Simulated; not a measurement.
## Run report: MoS2, single-point calculation

MoS2 (6 atoms in the cell), computed with DFT, PBE, plane waves, PAW, spin-polarised.

The structure derives from an entry of the Crystallography Open Database. Figures and captions count atoms from 1; the log counts them from 0 in places.

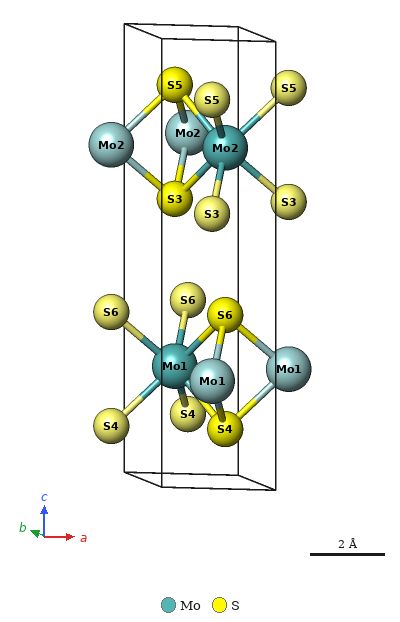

**Figure 1.** The structure as given in the input (ball-and-stick view of the cell of the calculation, seen slightly off an axis; neighbours outside the cell are drawn fainter; atoms are numbered from 1 in the order of the input). An atom can appear more than once, as a periodic image. Near neighbours in the periodic cell (some may lie outside the picture): Mo has 6 S at 2.40 Å; S has 3 Mo at 2.40 Å.

**The input**
```yaml
crystal:
  lattice:
    - [3.158615615797, 0.0, 0.0]
    - [-1.579307807899, 2.735441364071, 0.0]
    - [0.0, 0.0, 12.31358114942]
  atoms:
    - { symbol: Mo, position: [0.3333333333333, 0.6666666666667, 0.25], spin: 2.0 }
    - { symbol: Mo, position: [0.6666666666667, 0.3333333333333, 0.75], spin: 2.0 }
    - { symbol: S, position: [0.3333333333333, 0.6666666666667, 0.6229170291011] }
    - { symbol: S, position: [0.6666666666667, 0.3333333333333, 0.1229170291011] }
    - { symbol: S, position: [0.3333333333333, 0.6666666666667, 0.8770829708989] }
    - { symbol: S, position: [0.6666666666667, 0.3333333333333, 0.3770829708989] }
basis:
  ecutwfc: 420
  ecutrho_ratio: 4
kpoints:
  mp_grid: { grid: [12, 12, 3] }
hamiltonian:
  xc: pbe
scf:
  occupations: { method: tetrahedron }
output:
  forces: true
  stress: true
magnetization:
  spin_polarized: true
```

Launch command:
```bash
dft run input.yaml --threads 4 --pin off --max-ram 8192MiB --backend cpu --events-out ev --progress --plain --runs-dir out
```

**What the program printed**
```
Warning: output.forces, output.stress, relax.cell or npt_langevin: where a Kohn–Sham band that disperses or a degenerate level is filled in part under the method tetrahedron, the forces or the stress that this run publishes need not agree with its energy (scf.occupations.method in the input reference, under Limitations); prefer a smearing scheme for the forces or the stress
Engine: dft, aarch64-unknown-linux-gnu
Pseudopotentials: kind: paw
Pseudopotential: Mo, paw, valence charge 14, recommended cutoff 420 eV (normal), Mo.paw
Pseudopotential: S, paw, valence charge 6, recommended cutoff 420 eV (normal), S.paw
Functional definition: PBE
  parameter kappa = 0.804
  parameter beta = 0.06672455060314922
  exchange = pbe_x(kappa = kappa, mu = beta*pi^2/3)
  correlation = pbe_c(beta = beta)
Crystal: 6 atoms, lattice volume = 106.392 Å³
Basis set: ecut = 420 eV, 2057 PW (Γ), exchange–correlation on 48×48×180 points (8 copies of the dense FFT grid, shifted against one another)
Bands: 34, of which v1, the nominal top of the filled ones, is band 26 counted from 1 (25 counted from 0)
Symmetry: 24 space group operations
Space group: P63/mmc (ITA 194), of the structure as read, at distance tolerance 4.7e-5 Å
Magnetic group: BNS 194.263 (UNI 1493), of the structure as read, at distance tolerance 4.7e-5 Å
k-points: 38 of 432
Non-local potential: Mo, projectors of the file, l = 0: 3, l = 1: 2, l = 2: 2, l = 3: 1
Non-local potential: S, projectors of the file, l = 0: 2, l = 1: 2, l = 2: 2
PAW form: soft (Blöchl's): semilocal exchange-correlation on the pseudo side does not see the compensation charge
PAW one-centre angular grid: Mo, 590 points (default); XC on 64 Gauss nodes
PAW one-centre angular grid: S, 110 points (default); XC on 64 Gauss nodes
Initial density: superposition of atomic densities (chi_scale 0.1, normalization cell)
Starting moments: Σ|m| = 4 μB on 2 of 6 sites
Initial wavefunctions: pseudopotential atomic-orbital guess
Functional: x = pbe(κ = 0.804, μ = 0.2195149727645171), c = pbe(β = 0.06672455060314922)
SCF iter   1: F=—  HF=-13527.303669 eV  |F-HF|=—  |Δ(HF+E_count)|=         —  Δρ=9.17e-2 (↑9.17e-2 ↓4.01e-2)  dr2=1.28e1  dr2_m=2.98e0  M=0.000 μB ∫|m|=0.889 μB  β_m=0.30  ethr=3.10e-3  ⟨swp⟩=7.3  Hψ=11722  notcnv=0
preconditioner: auto → Resta (q_TF=auto, 2.421 Å⁻¹)  ε∞=6.8  [insulator: Δε(μ)=0.073 eV  Ē_g=8.991 eV  n_scr=26 (ndim 8)  ℏωp=21.6 eV  f_vac=0.001  ε∞_Penn≈6.8]
spin=Collinear: Resta preconditioning applied to the charge; magnetization (m = ρ↑ − ρ↓) channel mixes plain (no charge-response kernel on spin).
SCF iter   2: F=—  HF=-13525.478586 eV  |F-HF|=—  |Δ(HF+E_count)|=    1.83e0  Δρ=5.22e-2 (↑5.22e-2 ↓3.40e-2)  dr2=1.98e0  dr2_m=1.48e0  M=0.000 μB ∫|m|=0.838 μB  β_m=0.30  ethr=3.10e-3  ⟨swp⟩=3.2  Hψ=5681  notcnv=0  defer=181
SCF iter   3: F=—  HF=-13525.338736 eV  |F-HF|=—  |Δ(HF+E_count)|=   1.40e-1  Δρ=3.02e-2 (↑2.93e-2 ↓3.02e-2)  dr2=6.49e-1  dr2_m=7.64e-1  M=0.000 μB ∫|m|=0.724 μB  β_m=0.30  ethr=3.10e-3  ⟨swp⟩=2.3  Hψ=4032  notcnv=0  defer=181
SCF iter   4: F=—  HF=-13525.369742 eV  |F-HF|=—  |Δ(HF+E_count)|=   3.10e-2  Δρ=2.38e-2 (↑2.38e-2 ↓1.82e-2)  dr2=1.47e-1  dr2_m=4.17e-1  M=0.000 μB ∫|m|=0.567 μB  β_m=0.30  ethr=1.25e-3  ⟨swp⟩=2.3  Hψ=4136  notcnv=0  defer=181
SCF iter   5: F=—  HF=-13525.428169 eV  |F-HF|=—  |Δ(HF+E_count)|=   5.84e-2  Δρ=1.62e-2 (↑1.43e-2 ↓1.62e-2)  dr2=1.99e-2  dr2_m=2.25e-1  M=0.000 μB ∫|m|=0.466 μB  β_m=0.30  ethr=2.83e-4  ⟨swp⟩=2.2  Hψ=3755  notcnv=0  defer=181
SCF iter   6: F=—  HF=-13525.470814 eV  |F-HF|=—  |Δ(HF+E_count)|=   4.26e-2  Δρ=1.21e-2 (↑1.21e-2 ↓1.06e-2)  dr2=6.15e-3  dr2_m=1.25e-1  M=0.000 μB ∫|m|=0.370 μB  β_m=0.30  ethr=3.83e-5  ⟨swp⟩=2.6  Hψ=4393  notcnv=0  defer=181
SCF iter   7: F=—  HF=-13525.494321 eV  |F-HF|=—  |Δ(HF+E_count)|=   2.35e-2  Δρ=8.59e-3 (↑8.31e-3 ↓8.59e-3)  dr2=1.11e-3  dr2_m=6.95e-2  M=0.000 μB ∫|m|=0.299 μB  β_m=0.30  ethr=1.18e-5  ⟨swp⟩=2.6  Hψ=3716  notcnv=0  defer=181
Mixer restart at iter 7: flushing history
spin-set hold released at iteration 7 (site moments contracting): the magnetisation degrees of freedom join the quasi-Newton model from the next iteration; the mixer history was flushed
SCF iter   8: F=—  HF=-13525.508206 eV  |F-HF|=—  |Δ(HF+E_count)|=   1.39e-2  Δρ=6.35e-3 (↑6.34e-3 ↓6.35e-3)  dr2=3.68e-4  dr2_m=3.92e-2  M=0.000 μB ∫|m|=0.240 μB  β_m=0.65  ethr=2.13e-6  ⟨swp⟩=2.6  Hψ=4074  notcnv=0  defer=183
SCF iter   9: F=—  HF=-13525.528660 eV  |F-HF|=—  |Δ(HF+E_count)|=   2.05e-2  Δρ=8.62e-4 (↑3.54e-4 ↓8.62e-4)  dr2=1.32e-3  dr2_m=3.04e-4  M=0.000 μB ∫|m|=0.042 μB  β_m=0.63  ethr=7.07e-7  ⟨swp⟩=4.0  Hψ=6556  notcnv=0  defer=183
SCF iter  10: F=—  HF=-13525.528768 eV  |F-HF|=—  |Δ(HF+E_count)|=   1.09e-4  Δρ=4.17e-4 (↑4.17e-4 ↓3.13e-4)  dr2=5.01e-5  dr2_m=1.26e-4  M=0.000 μB ∫|m|=0.027 μB  β_m=0.82  ethr=7.07e-7  ⟨swp⟩=2.8  Hψ=4766  notcnv=0  defer=184
SCF iter  11: F=—  HF=-13525.528970 eV  |F-HF|=—  |Δ(HF+E_count)|=   2.01e-4  Δρ=1.08e-4 (↑8.89e-5 ↓1.08e-4)  dr2=5.04e-6  dr2_m=9.09e-6  M=0.000 μB ∫|m|=0.008 μB  β_m=0.91  ethr=9.64e-8  ⟨swp⟩=3.3  Hψ=5507  notcnv=0  defer=184
SCF iter  12: F=—  HF=-13525.528992 eV  |F-HF|=—  |Δ(HF+E_count)|=   2.18e-5  Δρ=1.02e-5 (↑7.95e-6 ↓1.02e-5)  dr2=3.28e-7  dr2_m=5.21e-8  M=0.000 μB ∫|m|=0.001 μB  β_m=0.95  ethr=9.70e-9  ⟨swp⟩=3.4  Hψ=5764  notcnv=0  defer=184
iter 13 did not close the SCF: its close was put off for a magnetic moment that had not settled (scf_convergence_deferred on its scf_iter line)
SCF iter  13: F=-13525.528992 eV  HF=-13525.528992 eV  |F-HF|=1.55e-8  |Δ(HF+E_count)|=   4.72e-7  Δρ=1.45e-6 (↑1.45e-6 ↓1.41e-6)  dr2=1.15e-8  dr2_m=7.42e-10  M=0.000 μB ∫|m|=0.000 μB  β_m=0.98  ethr=1.92e-10  ⟨swp⟩=8.6  Hψ=10071  notcnv=0
iter 14 met the thresholds in force, and the SCF goes on: an eigenvalue changes by 15.85 meV, over its tolerance of 10.00 meV (output.eigenvalues, Limitations)
SCF iter  14: F=-13525.528992 eV  HF=-13525.528992 eV  |F-HF|=2.16e-10  |Δ(HF+E_count)|=   2.12e-8  Δρ=2.31e-7 (↑2.31e-7 ↓2.19e-7)  dr2=6.76e-11  dr2_m=3.88e-11  M=0.000 μB ∫|m|=0.000 μB  β_m=0.99  ethr=2.22e-11  ⟨swp⟩=1.2  Hψ=7837  notcnv=0
SCF iter  15: F=-13525.528992 eV  HF=-13525.528992 eV  |F-HF|=0.00e0  |Δ(HF+E_count)|=  2.69e-10  Δρ=3.56e-8 (↑3.56e-8 ↓3.16e-8)  dr2=1.30e-12  dr2_m=8.95e-13  M=0.000 μB ∫|m|=0.000 μB  ethr=1.00e-12  ⟨swp⟩=1.0  Hψ=6916  notcnv=0
SCF 1 converged in 15 iterations: F = -13525.528992 eV  dr2 = 1.30e-12
  greatest PAW one-centre occupation: 0.998 electrons in one spin orbital (limit 2), on the Mo atom at site 1 (counted from 0), in its partial waves of l = 0
```

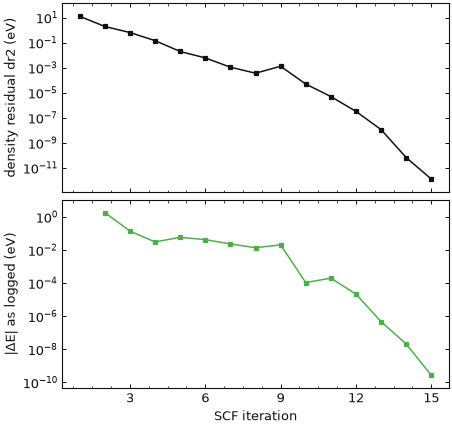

**Figure 2.** Convergence of the self-consistent field: density residual dr2 and size of the energy change against the SCF iteration. The residual comes down, with one marked jump up, by a factor of about 4, at step 9.

```
WARN: the starting moments were not kept: the SCF closed with an absolute magnetisation of 1.8e-6 μB, where they sum to 4 μB in size (2 sites). That is at most 0.1 of that sum. Measured as dr2_m measures the in/out step, that magnetisation stands 1.9e-13 eV from none, at or under the dr2_threshold of 1.0e-7 eV: it is no larger than a step whose dr2_m would equal this threshold. The system may hold no moment; this SCF shows only that its start led to no more than that. To try another start: raise the starting moments (crystal.atoms[].spin, magnetization.per_species, magnetization.initial_magnetization, or on a non-collinear deck that types none of these the spinor_matrix: blocks that start its atoms; where the total moment is fixed, keep their sum and leave initial_magnetization as it is; typed ones take the place of any that the run laid by itself, positive ones on a crystal's lanthanoids without a Hubbard term where scf.initial_density.shell_occupations: [] is typed) or, if the notice of its spin-set hold's release reads "site moments contracting" or "site moments show no strong build", lengthen the hold (scf.mixing.spin_hold: { on: { confirm: 4 } }). Each may lead to a state that holds a moment. A second SCF, from the converged charge density, with the starting moments and any scf.initial_density.shell_occupations laid on it anew, would have followed, and was not run: the deck does not ask for one (magnetization.retry_lost_moments is false, the default). To let it run, set magnetization.retry_lost_moments: true and run the deck again, where that key's refused combinations let it; where memory then withholds it, that run's warning says so.
this state was not tested for a lower state beside it, because cold or Methfessel-Paxton smearing, or corrected tetrahedra, fill the levels in a way that the test cannot read (fill_not_monotonic; see scf.lower_state_search)
SCF converged after 15 iterations
an eigenvalue changed by more than its tolerance at an iteration that met the thresholds in force, so the SCF went on 1 time: the last check found none over its tolerance
Magnetization: 0.0000 μB (26.0000 up, 26.0000 down)
Absolute magnetization: 0.0000 μB (∫|ρ↑−ρ↓|, with the PAW one-centre terms)
Spin contamination: 0.0000 ħ² per cell (⟨S²⟩ above its minimum at these occupations)
Per-site moments (μB) at R_I (Å): [(1.0219672462109293e-8, 0.9912334682070147), (1.0219672572174152e-8, 0.9912334682070144), (3.8315586778635074e-8, 0.9912334682070144), (3.831558677384906e-8, 0.9912334682070147), (3.831558678296125e-8, 0.991233468207015), (3.8315586794412466e-8, 0.9912334682070147)]
Free energy (F): -13525.528992 eV
Harris-Foulkes:  -13525.528992 eV  (|F-HF|=0.00e0)
Internal energy: -13525.528992 eV  (E = F + TS)
E sigma→0 (E₀):  -13525.528992 eV
Fermi energy:    11.006459 eV
--- Per-component energies (eV) ---
  E_band       = -306.891372
  E_kinetic    = 1313.237506
  E_local      = -3916.825214  (includes V_loc(G=0)·N_el)
  E_nonlocal   = 398.443432
  E_hartree    = 1507.898306
  E_xc         = -757.563570
  E_vxc        = -810.780189  (∫ρ·V_xc dr)
  E_paw        = -8803.123902  (= ΣΔE_a)
  E_vpaw       = -306.763633  (= ΣTr[D̂ρ^β])
  E_aug_tail   = 0.000079  (compensation charges beyond the density's cutoff)
  E_ewald      = -3267.595629
  E_smearing   = -0.000000  (= −TS)
  E_closure    = 0.000000  (closes the sum)
  Σ components = -13525.528992   (vs F -13525.528992, Δ=0.00e0)
--- Forces (eV/Å), atoms counted from 1 ---
  atom   1  Mo     0.00000000     0.00000000     0.00000000
  atom   2  Mo    -0.00000000     0.00000000     0.00000000
  atom   3  S     -0.00000000    -0.00000000    -0.00382167
  atom   4  S     -0.00000000     0.00000000    -0.00382167
  atom   5  S      0.00000000    -0.00000000     0.00382167
  atom   6  S     -0.00000000     0.00000000     0.00382167
  max |Σ_I F_I| component: 3.47e-17 eV/Å
--- Stress (GPa, compression-positive) ---
        3.010014       0.000000       0.000000
        0.000000       3.010014       0.000000
        0.000000       0.000000       3.000075
  P = ⅓ Tr σ = 3.0067 GPa (30.067 kbar)
--- Band table (eV; the first three rows and the last of 76) ---
  k-point 0 ↑: bands = ["-50.4931", "-50.4931", "-24.6475", "-24.6474", "-24.4137", "-24.4137", "-24.4137", "-24.4137", "-3.9840", "-3.7113", "-2.7649", "-2.3170", "4.1132", "5.1527", "7.4917", "7.7394", "7.7394", "7.7524", "7.7524", "8.8449", "8.8449", "8.8915", "8.8915", "9.8123", "9.8338", "11.0065", "13.1380", "13.1380", "13.1661", "13.1661", "13.3036", "13.3036", "13.4770", "13.4770"]
  k-point 1 ↑: bands = ["-50.4931", "-50.4931", "-24.6475", "-24.6474", "-24.4137", "-24.4137", "-24.4137", "-24.4137", "-3.9295", "-3.7973", "-2.6371", "-2.4174", "4.3206", "4.8190", "7.7425", "7.7425", "7.7491", "7.7491", "7.9712", "8.8566", "8.8566", "8.8798", "8.8798", "8.9066", "10.5061", "10.8889", "13.1395", "13.1395", "13.1509", "13.1509", "13.3548", "13.3548", "13.4388", "13.4388"]
  k-point 2 ↑: bands = ["-50.4904", "-50.4904", "-24.6421", "-24.6420", "-24.4414", "-24.4413", "-24.4200", "-24.4199", "-3.8775", "-3.6063", "-2.7141", "-2.2794", "4.2350", "5.2714", "7.2846", "7.5006", "7.5223", "7.8467", "7.8653", "8.4456", "8.6743", "8.7257", "8.9683", "9.8455", "9.9632", "10.8038", "13.0203", "13.0597", "13.1213", "13.1738", "13.2145", "13.3022", "13.3666", "13.3696"]
  k-point 37 ↓: bands = ["-50.4465", "-50.4465", "-24.7158", "-24.7158", "-24.6701", "-24.6701", "-24.5555", "-24.5555", "-1.6230", "-1.6230", "-1.5832", "-1.5832", "4.8021", "4.8837", "5.6312", "5.6312", "6.1442", "6.2765", "6.6168", "6.6168", "7.4787", "7.4787", "8.1789", "8.1789", "10.2791", "10.3609", "12.0953", "12.0953", "13.0711", "13.5754", "13.9070", "13.9070", "15.2426", "15.2426"]
```

**Summary**

| quantity | value |
| --- | --- |
| outcome | converged |
| space group (tolerance 0.01 Å) | P6₃/mmc (194) |
| electrons treated | 52 |
| free energy | −13525.5290 eV |
| Fermi energy | 11.006 eV |
| gap on the k-point mesh | 0.89 eV |
| net moment of the cell | 0.00 μB |
| integrated absolute moment | 0.00 μB |
| pressure | 3.01 GPa |
| largest force (length of the vector) | 0.004 eV/Å |
| hardware | 4 threads of Arm Neoverse V1, 24 GiB of memory available, shared host |
| wall time | 7 s (CPU time 26 s) |
| peak memory | 0.55 GiB |

Settings chosen away from the usual ones: scf.occupations.width = null, scf.occupations.method = "tetrahedron", kpoints.mp_grid.grid = [12, 12, 3]. Warnings of the run: some starting moments were not kept; the state was not tested for a lower one.
